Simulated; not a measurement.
# SrTiO3: symmetry broken, then relaxed and further scans

This session takes SrTiO3 and sets out to relax the cell, disturb the structure and relax it again and break the symmetry and see whether a relaxation comes back.

Method: DFT r2SCAN+U, scalar-relativistic, plane waves, PAW.

### Step 1. The starting structure

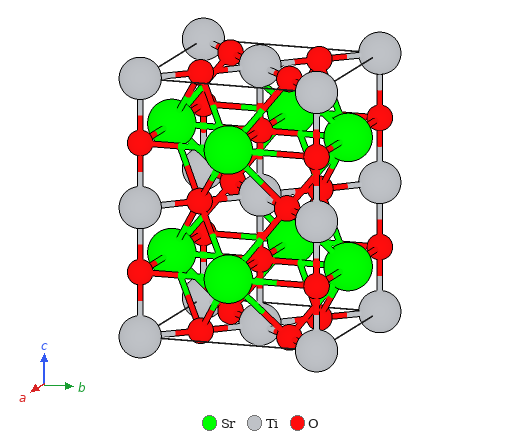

The starting structure, seen slightly off an axis (strontium green, titanium light grey, oxygen red). Atoms on the faces are drawn again on the opposite ones. The cell drawn here is the conventional one.

Structure file:

```xyz
10
Lattice="-2.7555 2.7555 3.8980 2.7555 -2.7555 3.8980 2.7555 2.7555 -3.8980" Properties=species:S:1:pos:R:3 pbc="T T T"
Sr    0.0000    2.7555    1.9490
Sr    2.7555    0.0000    1.9490
Ti    0.0000    0.0000    0.0000
Ti    0.0000    0.0000    3.8980
O     0.0000    0.0000    1.9490
O     0.0000    0.0000    5.8470
O     1.3507    4.1062    0.0000
O     1.4048    1.3507    0.0000
O     1.4048   -1.3507    3.8980
O     1.3507    1.4048    3.8980
```

Source of the structure: the Crystallography Open Database.

### Step 2. Probe: one point at the start

input.yaml

```yaml
crystal:
  lattice:
    - [-2.7555, 2.7555, 3.898]
    - [2.7555, -2.7555, 3.898]
    - [2.7555, 2.7555, -3.898]
  atoms:
    - { symbol: Sr, position: [0.75, 0.25, 0.5] }
    - { symbol: Sr, position: [0.25, 0.75, 0.5] }
    - { symbol: Ti, position: [0.0, 0.0, 0.0], spin: 1.0 }
    - { symbol: Ti, position: [0.5, 0.5, 0.0], spin: 1.0 }
    - { symbol: O, position: [0.25, 0.25, 0.0] }
    - { symbol: O, position: [0.75, 0.75, 0.0] }
    - { symbol: O, position: [0.7451, 0.2451, 0.9902] }
    - { symbol: O, position: [0.2451, 0.2549, 0.5] }
    - { symbol: O, position: [0.2549, 0.7549, 0.0098] }
    - { symbol: O, position: [0.7549, 0.7451, 0.5] }
basis:
  ecutwfc: 500
kpoints:
  mp_grid: { grid: [6, 6, 6] }
hamiltonian:
  xc: r2scan
  hubbard: { sites: [{ species: Ti, l: d, u_eff: 4.0 }] }
scf:
  occupations: { method: gaussian, width: 0.1 }
  lower_state_search: "off"
output:
  forces: true
  stress: true
  eigenvalues: true
  populations: true
magnetization:
  spin_polarized: true
```

On the command line:

```bash
> dft run input.yaml --threads 2 --pin off --max-ram 5120MiB --backend cpu --events-out ev --progress --plain --runs-dir out
```

Standard output, cut to the lines that bear on the results:

```text
Warning: RAYON_NUM_THREADS=2 ignored (pool sized by the plan → 2); use --threads N
Sr: projections on atomic orbitals take those of the free atom [Ar 3d10] 4s2 4p6 5s2, of charge +0.00 (hamiltonian.pseudopotentials.projection_atoms); the dataset's partial waves leave at most 2.8e-6 of an orbital's norm unspanned inside its sphere
Ti: projections on atomic orbitals take those of the free atom [Ne] 3s2 3p6 3d2 4s2, of charge +0.00 (hamiltonian.pseudopotentials.projection_atoms); the dataset's partial waves leave at most 4.1e-7 of an orbital's norm unspanned inside its sphere
O: projections on atomic orbitals take those of the free atom [He] 2s2 2p4, of charge +0.00 (hamiltonian.pseudopotentials.projection_atoms); the dataset's partial waves leave at most 1.9e-8 of an orbital's norm unspanned inside its sphere
[...]
Pseudopotentials: kind: paw
[...]
WARN: the starting moments were not kept: the SCF closed with an absolute magnetisation of 9.0e-6 μB, where they sum to 2 μB in size (2 sites). That is at most 0.1 of that sum. Measured as dr2_m measures the in/out step, that magnetisation stands 8.3e-12 eV from none, at or under the [...]
  atom   5  O     -0.00000000    -0.00000000     0.00000000
  atom   6  O      0.00000000     0.00000000     0.00000000
  atom   7  O     -0.01202852    -0.01202852     0.00000000
  atom   8  O      0.01202852    -0.01202852    -0.00000000
[...]
--- Stress (GPa, compression-positive) ---
        3.065941       0.000000       0.000000
        0.000000       3.065941       0.000000
       -0.000000       0.000000       3.056620
  P = ⅓ Tr σ = 3.0628 GPa (30.628 kbar)
--- Band table (eV; the first three rows and the last of 60) ---
[...]
Occupation matrices written to <dir>
--- Löwdin populations: 10 sites ---
  site symbol       q [e]    m [muB]
     0     Sr      8.2581     0.0000
     1     Sr      8.2581     0.0000
     2     Ti     10.5480    -0.0000
     3     Ti     10.5480    -0.0000
     4      O      6.9584     0.0000
     5      O      6.9584     0.0000
     6      O      6.9582     0.0000
     7      O      6.9582     0.0000
     8      O      6.9582     0.0000
     9      O      6.9582     0.0000
  spilling = 0.007978 (of n_electrons = 80.000000)
```

Wall time 77 s (2 threads of Intel Xeon Platinum 8259CL at 2.50GHz (Skylake/Cascade Lake), shared host); peak memory 1.3 GiB.

Site by site:

```
atom  Löwdin electrons
 Sr1              8.26
 Sr2              8.26
 Ti3             10.55
 Ti4             10.55
  O5              6.96
  O6              6.96
  O7              6.96
  O8              6.96
  O9              6.96
 O10              6.96
```

The Löwdin counts miss 0.64 of the 80 electrons, which the atomic orbitals do not span, so they are no charges.

From the probe: pressure 3.1 GPa, largest force 0.02 eV/Å, gap on this mesh 2.83 eV.

### Step 3. The relaxation

input.yaml, as its differences from that of step 2:

```diff
@@ -8,4 +8,4 @@
     - { symbol: Sr, position: [0.25, 0.75, 0.5] }
-    - { symbol: Ti, position: [0.0, 0.0, 0.0], spin: 1.0 }
-    - { symbol: Ti, position: [0.5, 0.5, 0.0], spin: 1.0 }
+    - { symbol: Ti, position: [0.0, 0.0, 0.0] }
+    - { symbol: Ti, position: [0.5, 0.5, 0.0] }
     - { symbol: O, position: [0.25, 0.25, 0.0] }
@@ -24,4 +24,3 @@
 scf:
-  occupations: { method: gaussian, width: 0.1 }
-  lower_state_search: "off"
+  occupations: { method: gaussian, width: 0.02 }
 output:
@@ -30,4 +29,10 @@
   eigenvalues: true
-  populations: true
-magnetization:
-  spin_polarized: true
+  write_density: true
+  write_potential: true
+  elf: true
+  volumetric_format: npy
+relax:
+  adjacent_minimum: "off"
+  f_tol: 0.005
+  max_steps: 80
+  cell: { stress_tol: 0.05 }
```

On the command line:

```bash
> dft run input.yaml --threads 2 --pin off --max-ram 5120MiB --backend cpu --events-out ev --progress --plain --runs-dir out
```

Standard output:

```text
Warning: RAYON_NUM_THREADS=2 ignored (pool sized by the plan → 2); use --threads N
Sr: projections on atomic orbitals take those of the free atom [Ar 3d10] 4s2 4p6 5s2, of charge +0.00 (hamiltonian.pseudopotentials.projection_atoms); the dataset's partial waves leave at most 2.8e-6 of an orbital's norm unspanned inside its sphere
Ti: projections on atomic orbitals take those of the free atom [Ne] 3s2 3p6 3d2 4s2, of charge +0.00 (hamiltonian.pseudopotentials.projection_atoms); the dataset's partial waves leave at most 4.1e-7 of an orbital's norm unspanned inside its sphere
O: projections on atomic orbitals take those of the free atom [He] 2s2 2p4, of charge +0.00 (hamiltonian.pseudopotentials.projection_atoms); the dataset's partial waves leave at most 1.9e-8 of an orbital's norm unspanned inside its sphere
Engine: dft, x86_64-unknown-linux-gnu
[... 1 set-up line as earlier in the session ...]
Pseudopotential: Sr, paw, valence charge 10, recommended cutoff 500 eV (meta_gga), Sr.paw
Pseudopotential: Ti, paw, valence charge 12, recommended cutoff 500 eV (meta_gga), Ti.paw
Pseudopotential: O, paw, valence charge 6, recommended cutoff 500 eV (meta_gga), O.paw
Functional definition: r2SCAN
  parameter k0 = 0.174
  parameter k1 = 0.065
  parameter a1 = 4.9479
  exchange = r2scan_x(k0 = k0, k1 = k1, a1 = a1)
  correlation = r2scan_c
Crystal: 10 atoms, lattice volume = 118.387 Å³
Basis set: ecut = 500 eV, 2975 PW (Γ), exchange–correlation on 180×180×180 points (64 copies of the dense FFT grid, shifted against one another)
Bands: 50, of which v1, the nominal top of the filled ones, is band 40 counted from 1 (39 counted from 0)
Symmetry: 16 space group operations
Space group: I4/mcm (ITA 140), of the structure as read, at distance tolerance 4.9e-5 Å
k-points: 30 of 216
Non-local potential: Sr, projectors of the file, l = 0: 3, l = 1: 2, l = 2: 2
Non-local potential: Ti, projectors of the file, l = 0: 3, l = 1: 2, l = 2: 3, l = 3: 1
Non-local potential: O, projectors of the file, l = 0: 2, l = 1: 2, l = 2: 1
PAW form: soft (Blöchl's): semilocal exchange-correlation on the pseudo side does not see the compensation charge
PAW frozen core: Sr, regenerated for the run's functional (the file was generated under x = pbe(κ = 0.804, μ = 0.2195149727645171), c = pbe(β = 0.06672455060314922))
PAW frozen core: Ti, regenerated for the run's functional (the file was generated under x = pbe(κ = 0.804, μ = 0.2195149727645171), c = pbe(β = 0.06672455060314922))
PAW frozen core: O, regenerated for the run's functional (the file was generated under x = pbe(κ = 0.804, μ = 0.2195149727645171), c = pbe(β = 0.06672455060314922))
PAW one-centre angular grid: Sr, 302 points (default); XC on 160 Gauss nodes
PAW one-centre angular grid: Ti, 590 points (default); XC on 160 Gauss nodes
PAW one-centre angular grid: O, 302 points (default); XC on 160 Gauss nodes
Initial density: superposition of atomic densities (chi_scale 0.1, normalization cell, long waves of neutral atoms under a Hubbard term (reshape's long-wave potential 0.00 eV rms, cloud 2.61 Å wide))
Initial wavefunctions: pseudopotential atomic-orbital guess
Functional: x = r2scan, c = r2scan; τ floored in thin density (d = 2e-4 eV/Å³)
SCF iter   1: F=—  HF=-15542.881430 eV  |F-HF|=—  |Δ(HF+E_count)|=         —  Δρ=7.19e-2  dr2=7.25e0  dr2_τ=9.52e-1  ethr=3.10e-3  ⟨swp⟩=8.8  Hψ=7302  notcnv=0  defer=2
preconditioner: auto → Resta (q_TF=auto, 2.556 Å⁻¹)  ε∞=4.3  [insulator: Δε(μ)=4.101 eV  Ē_g=14.532 eV  σ=0.020 eV  W_gap=1.00  n_scr=26 (ndim 8)  ℏωp=26.4 eV  f_vac=0.000  D(μ)=0.00/eV (n_scr^D=0)  ε∞_Penn≈4.3]
SCF iter   2: F=—  HF=-15542.522850 eV  |F-HF|=—  |Δ(HF+E_count)|=   3.59e-1  Δρ=3.64e-2  dr2=9.76e-1  dr2_τ=2.13e-1  ethr=3.10e-3  ⟨swp⟩=3.9  Hψ=3430  notcnv=0  defer=79
SCF iter   3: F=—  HF=-15542.615826 eV  |F-HF|=—  |Δ(HF+E_count)|=   9.30e-2  Δρ=1.55e-2  dr2=2.32e-1  dr2_τ=2.20e-2  ethr=1.22e-3  ⟨swp⟩=2.4  Hψ=2255  notcnv=0  defer=79
SCF iter   4: F=—  HF=-15542.660526 eV  |F-HF|=—  |Δ(HF+E_count)|=   4.47e-2  Δρ=4.90e-3  dr2=1.80e-2  dr2_τ=3.24e-3  ethr=2.90e-4  ⟨swp⟩=2.6  Hψ=2655  notcnv=0  defer=79
SCF iter   5: F=—  HF=-15542.663309 eV  |F-HF|=—  |Δ(HF+E_count)|=   2.78e-3  Δρ=1.40e-3  dr2=1.93e-3  dr2_τ=1.99e-4  ethr=2.25e-5  ⟨swp⟩=3.0  Hψ=2484  notcnv=0  defer=74
SCF iter   6: F=—  HF=-15542.663387 eV  |F-HF|=—  |Δ(HF+E_count)|=   7.80e-5  Δρ=1.70e-4  dr2=2.35e-5  dr2_τ=4.59e-6  ethr=2.42e-6  ⟨swp⟩=2.0  Hψ=2249  notcnv=0  defer=74
SCF iter   7: F=—  HF=-15542.663575 eV  |F-HF|=—  |Δ(HF+E_count)|=   1.89e-4  Δρ=7.37e-5  dr2=4.90e-6  dr2_τ=6.26e-7  ethr=2.93e-8  ⟨swp⟩=2.0  Hψ=2404  notcnv=0  defer=74
SCF iter   8: F=—  HF=-15542.663576 eV  |F-HF|=—  |Δ(HF+E_count)|=   2.40e-7  Δρ=3.76e-5  dr2=1.26e-6  dr2_τ=2.04e-7  ethr=6.12e-9  ⟨swp⟩=2.0  Hψ=2325  notcnv=0  defer=74
SCF iter   9: F=—  HF=-15542.663576 eV  |F-HF|=—  |Δ(HF+E_count)|=   1.23e-7  Δρ=1.28e-5  dr2=1.49e-7  dr2_τ=7.17e-9  ethr=1.57e-9  ⟨swp⟩=2.0  Hψ=1989  notcnv=0  defer=74
SCF iter  10: F=-15542.663576 eV  HF=-15542.663576 eV  |F-HF|=3.16e-9  |Δ(HF+E_count)|=   1.01e-8  Δρ=2.52e-6  dr2=5.58e-9  dr2_τ=2.20e-10  ethr=1.25e-10  ⟨swp⟩=19.2  Hψ=11598  notcnv=0
SCF 1 converged in 10 iterations: F = -15542.663576 eV  dr2 = 5.58e-9
relax step   1: F+E_penalty+E_count = -15542.66357551 eV  Δ(F+E_penalty+E_count) = +0.000e0 eV  max|allowed force component| = 1.203e-2 eV/Å  Δτ_max = 0.0000 Å  P = +3.063 GPa  Ω = 118.387 Å³  (10 SCF iters, dr2 threshold 1.00e-7 eV, accepted)
[... from here on, the SCF cycles and remarks between the steps are left out ...]
relax step   2: F+E_penalty+E_count = -15542.68067004 eV  Δ(F+E_penalty+E_count) = -1.709e-2 eV  max|allowed force component| = 1.084e-2 eV/Å  Δτ_max = 0.0019 Å  P = +0.159 GPa  Ω = 120.177 Å³  energy of the carried Pulay correction = -8.225e-4 eV  (5 SCF iters, dr2 threshold 1.00e-6 eV, accepted)
relax step   3: F+E_penalty+E_count = -15542.68087922 eV  Δ(F+E_penalty+E_count) = -2.092e-4 eV  max|allowed force component| = 1.152e-2 eV/Å  Δτ_max = 0.0033 Å  P = -0.007 GPa  Ω = 120.283 Å³  energy of the carried Pulay correction = -8.705e-4 eV  (5 SCF iters, dr2 threshold 6.48e-8 eV, accepted)
relax step   4: F+E_penalty+E_count = -15542.68224636 eV  Δ(F+E_penalty+E_count) = -1.367e-3 eV  max|allowed force component| = 1.585e-2 eV/Å  Δτ_max = 0.0247 Å  P = -0.488 GPa  Ω = 120.577 Å³  energy of the carried Pulay correction = -1.004e-3 eV  (9 SCF iters, dr2 threshold 8.29e-9 eV, accepted)
relax step   5: F+E_penalty+E_count = -15542.68425130 eV  Δ(F+E_penalty+E_count) = -2.005e-3 eV  max|allowed force component| = 1.840e-2 eV/Å  Δτ_max = 0.0178 Å  P = -0.392 GPa  Ω = 120.496 Å³  energy of the carried Pulay correction = -9.676e-4 eV  (6 SCF iters, dr2 threshold 6.40e-7 eV, accepted)
relax step   6: F+E_penalty+E_count = -15542.68692470 eV  Δ(F+E_penalty+E_count) = -2.673e-3 eV  max|allowed force component| = 1.950e-2 eV/Å  Δτ_max = 0.0227 Å  P = -0.293 GPa  Ω = 120.403 Å³  energy of the carried Pulay correction = -9.254e-4 eV  (7 SCF iters, dr2 threshold 4.22e-7 eV, accepted)
relax step   7: F+E_penalty+E_count = -15542.62888957 eV  Δ(F+E_penalty+E_count) = +5.804e-2 eV  max|allowed force component| = 1.585e-1 eV/Å  Δτ_max = 0.1931 Å  P = -3.136 GPa  Ω = 121.909 Å³  energy of the carried Pulay correction = -1.606e-3 eV  (9 SCF iters, dr2 threshold 3.13e-7 eV, rejected (line search))
relax step   8: F+E_penalty+E_count = -15542.69269315 eV  Δ(F+E_penalty+E_count) = -5.768e-3 eV  max|allowed force component| = 5.515e-3 eV/Å  Δτ_max = 0.0653 Å  P = -0.012 GPa  Ω = 120.104 Å³  energy of the carried Pulay correction = -7.890e-4 eV  (11 SCF iters, accepted)
relax step   9: F+E_penalty+E_count = -15542.69286836 eV  Δ(F+E_penalty+E_count) = -1.752e-4 eV  max|allowed force component| = 1.730e-4 eV/Å  Δτ_max = 0.0106 Å  P = -0.003 GPa  Ω = 120.075 Å³  energy of the carried Pulay correction = -7.759e-4 eV  (8 SCF iters, dr2 threshold 1.04e-8 eV, accepted)
relax step  10: F+E_penalty+E_count = -15542.69359222 eV  Δ(F+E_penalty+E_count) = -7.239e-4 eV  max|allowed force component| = 1.382e-4 eV/Å  Δτ_max = 0.0000 Å  P = -0.006 GPa  Ω = 120.075 Å³  stress off target by 1.02e-2 GPa  SCF on the basis re-selected at this cell (its energy is not comparable with the rows above)  (6 SCF iters)
basis re-selected at this cell: Δ(F+E_penalty+E_count) = -7.239e-4 eV, ΔP = -0.003 GPa vs the last step (what re-selecting the basis moved, of the pressure what is left beyond the Pulay correction that the steps carried, after the strain that the cell walked since its last selection, with what the two solves' SCF thresholds leave and, on support functions, any second-order correction that the steps lacked; it is no measure of the basis error at this ecutwfc). This SCF's stress stands 1.02e-2 GPa from its target on what of the cell is left free (relax.cell.stress_tol is 5.00e-2 GPa) and its largest allowed force component is 1.38e-4 eV/Å (relax.f_tol is 5.00e-3 eV/Å): within both
SCF converged after 6 iterations
Free energy (F): -15542.693592 eV
Harris-Foulkes:  -15542.693592 eV  (|F-HF|=3.64e-12)
Internal energy: -15542.693592 eV  (E = F + TS)
E sigma→0 (E₀):  -15542.693592 eV
Fermi energy:    11.046955 eV
--- Per-component energies (eV) ---
  E_band       = -496.838898
  E_kinetic    = 2101.888683
  E_local      = -4755.269165  (includes V_loc(G=0)·N_el)
  E_nonlocal   = 685.944999
  E_hartree    = 1654.646412
  E_xc         = -963.709577
  E_vxc        = -1269.143038  (∫ρ·V_xc dr)
  E_hubbard    = 6.520082  (on-site DFT+U / exact-exchange correction)
  E_vhub       = 4.564300  (the Hubbard potential's part of the band-sum identity)
  E_paw        = -8496.901539  (= ΣΔE_a)
  E_vpaw       = -652.272624  (= ΣTr[D̂ρ^β])
  E_aug_tail   = 0.006928  (compensation charges beyond the density's cutoff)
  E_vtau       = 78.148247  (kinetic-family band-sum trace: ∫τ·v_τ [+ j·A + Jᵃ·Aᵃ] dr)
  E_ewald      = -5774.829783
  E_core_change = -0.990633  (= ΣΔE_core)
  E_smearing   = -0.000000  (= −TS)
  E_closure    = 0.000000  (closes the sum)
  Σ components = -15542.693592   (vs F -15542.693592, Δ=0.00e0)
--- Forces (eV/Å), atoms counted from 1 ---
  atom   1  Sr     0.00000000     0.00000000     0.00000000
  atom   2  Sr     0.00000000    -0.00000000     0.00000000
  atom   3  Ti     0.00000000     0.00000000     0.00000000
  atom   4  Ti     0.00000000     0.00000000    -0.00000000
  atom   5  O     -0.00000000     0.00000000     0.00000000
  atom   6  O     -0.00000000    -0.00000000     0.00000000
  atom   7  O      0.00013822     0.00013822     0.00000000
  atom   8  O     -0.00013822     0.00013822     0.00000000
  atom   9  O     -0.00013822    -0.00013822     0.00000000
  atom  10  O      0.00013822    -0.00013822     0.00000000
  max |Σ_I F_I| component: 1.06e-17 eV/Å
--- Stress (GPa, compression-positive) ---
       -0.010168      -0.000000      -0.000000
       -0.000000      -0.010168      -0.000000
        0.000000      -0.000000       0.002900
  P = ⅓ Tr σ = -0.0058 GPa (-0.058 kbar)
--- Band table (eV; the first three rows and the last of 30) ---
  k-point 0: bands = ["-50.1550", "-50.1515", "-25.3280", "-25.3269", "-25.3269", "-25.2721", "-25.2680", "-25.2680", "-24.0094", "-23.9484", "-8.7493", "-7.7858", "-7.6895", "-7.4788", "-7.4788", "-7.4622", "-5.6490", "-5.6490", "-5.4981", "-5.3938", "-5.3697", "-5.3697", "4.8280", "5.4164", "5.4365", "6.1334", "6.1596", "6.1596", "6.6957", "6.7141", "6.7141", "8.4424", "8.4851", "8.4851", "9.2441", "9.2490", "9.2490", "9.4746", "9.6144", "9.6144", "12.4795", "12.4795", "12.4937", "13.8922", "13.9978", "14.5927", "14.5927", "14.6884", "15.6939", "16.0461"]
[... 3 lines left out ...]
Occupation matrices written to <dir>
--- Relaxed structure (9 steps of the walk, 8 accepted, 1 SCFs on fresh bases) ---
  F+E_penalty+E_count = -15542.69359222 eV   max|allowed force component| = 1.382e-4 eV/Å   (the final SCF, on the basis selected at the relaxed cell)
  cell:  # Å, volume = 120.0752 Å³
    - [-2.7634523506000455, 2.7634523506000455, 3.930876357648999]
    - [2.7634523506000455, -2.7634523506000455, 3.930876357648999]
    - [2.7634523506000455, 2.7634523506000455, -3.930876357648999]
  atoms:
    - { symbol: Sr, position: [0.7500000000000001, 0.24999999999999997, 0.5000000000000001] }
    - { symbol: Sr, position: [0.24999999999999997, 0.7500000000000001, 0.5000000000000001] }
    - { symbol: Ti, position: [1.5345267547426863e-19, 3.864396020600912e-34, 1.5345267547426896e-19] }
    - { symbol: Ti, position: [0.5, 0.5, 1.5345267547426875e-19] }
    - { symbol: O, position: [0.25, 0.25, 1.5345267547426853e-19] }
    - { symbol: O, position: [0.75, 0.75, 1.5345267547426858e-19] }
    - { symbol: O, position: [0.7263191146790181, 0.22631911467901802, 0.952638229358036] }
    - { symbol: O, position: [0.2263191146790179, 0.2736808853209822, 0.5] }
    - { symbol: O, position: [0.2736808853209821, 0.7736808853209821, 0.04736177064196423] }
    - { symbol: O, position: [0.7736808853209822, 0.7263191146790179, 0.5000000000000001] }
```

Run time: 3.9 min. Hardware: 2 threads of Intel Xeon Platinum 8259CL at 2.50GHz (Skylake/Cascade Lake), shared host; peak memory 1.2 GiB.

Step by step:

| step | energy from step 1 (eV/cell) | largest force component (eV/Å) | pressure (GPa) | volume (Å³) |
| --- | --- | --- | --- | --- |
| 1 | 0.0000 | 0.0120 | 3.06 | 118.39 |
| 2 | -0.0171 | 0.0108 | 0.16 | 120.18 |
| 3 | -0.0173 | 0.0115 | -0.01 | 120.28 |
| 4 | -0.0187 | 0.0159 | -0.49 | 120.58 |
| 5 | -0.0207 | 0.0184 | -0.39 | 120.50 |
| 6 | -0.0233 | 0.0195 | -0.29 | 120.40 |
| 7 | 0.0347 | 0.1585 | -3.14 | 121.91 |
| 8 | -0.0291 | 0.0055 | -0.01 | 120.10 |
| 9 | -0.0293 | 0.0002 | 0.00 | 120.08 |
| 10 | -0.0300 | 0.0001 | -0.01 | 120.08 |

Step 1 is the start. Step 10 repeats the geometry before it on a plane-wave basis chosen anew for that cell, so its energy need not be comparable with the rows above. Step 7 was tried and not accepted.

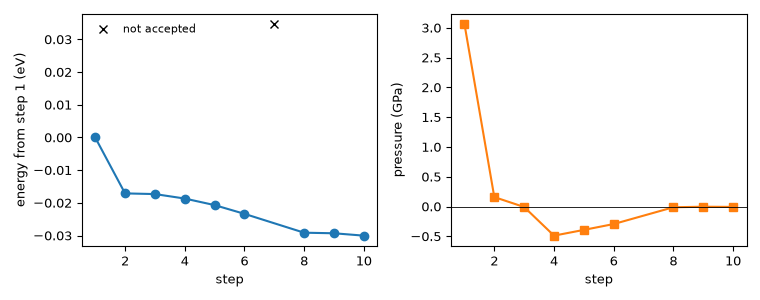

Energy and pressure along the relaxation.

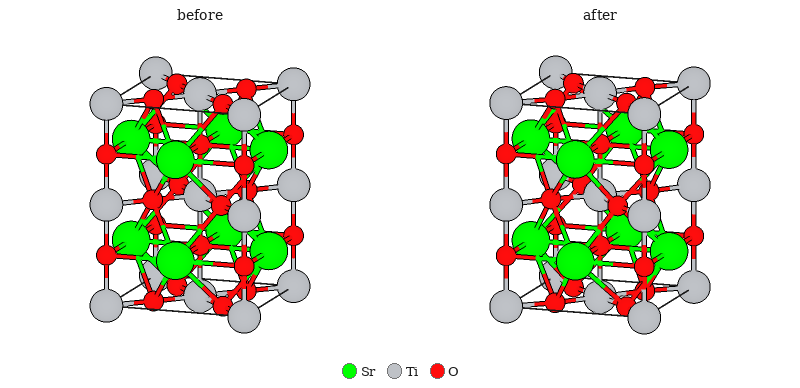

The structure before (left) and after (right) the relaxation, drawn at the same scale.

Lengths and angles in the start's conventional setting:

|  | before | after | change |
| --- | --- | --- | --- |
| a (Å) | 5.511 | 5.527 | +0.3 % |
| b (Å) | 5.511 | 5.527 | +0.3 % |
| c (Å) | 7.796 | 7.862 | +0.8 % |
| volume (Å³/atom) | 11.84 | 12.01 | +1.4 % |
| shortest distance (Å) | 1.949 | 1.963 | +0.7 % |
| space group (0.01 Å) | I4/mcm | I4/mcm | same |

Forces and stress were held to the start's 16 operations: a distortion of lower symmetry was not tested.

Axes a, b and c in the maps are those of this run's conventional cell (a, b, c = 5.527, 5.527, 7.862 Å).

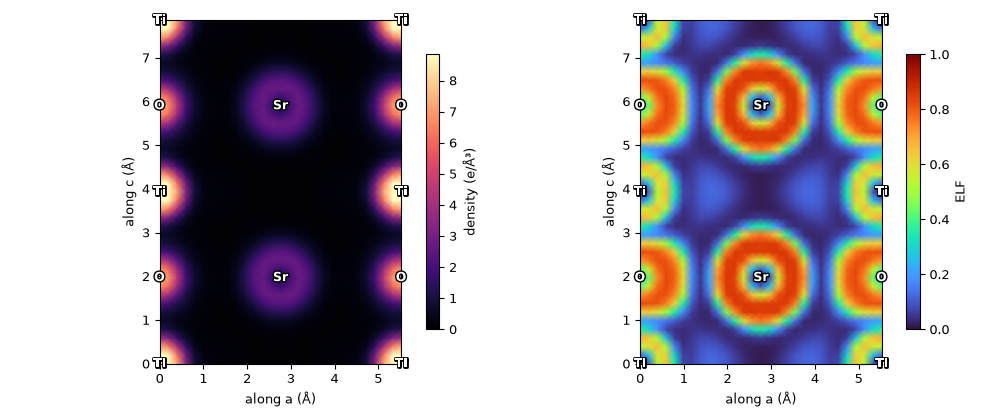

Density (left) and ELF (right) in a lattice plane of the grid's cell (edges 5.53 and 7.86 Å, at 0.000 of the third edge), which holds Sr and Ti and O. Only atoms in the plane are labelled; the density scale stops at 8.84 e/Å³. Both are smooth fields of the valence electrons: close to the nuclei they are not physical.

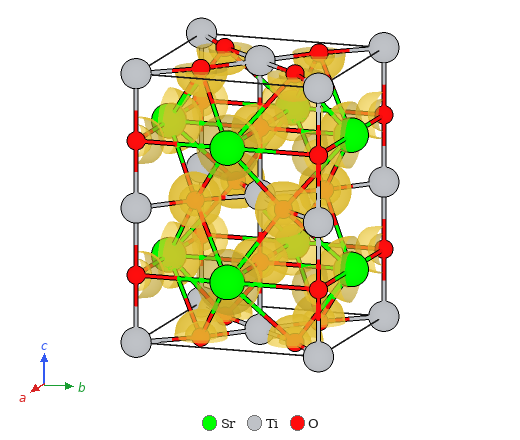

Surface of ELF = 0.78, drawn in one cell.

Maxima of ELF outside the ion cores: 0.84 in the shell around O, 0.7 Å from O.

(Continued in part 2 of 3.)
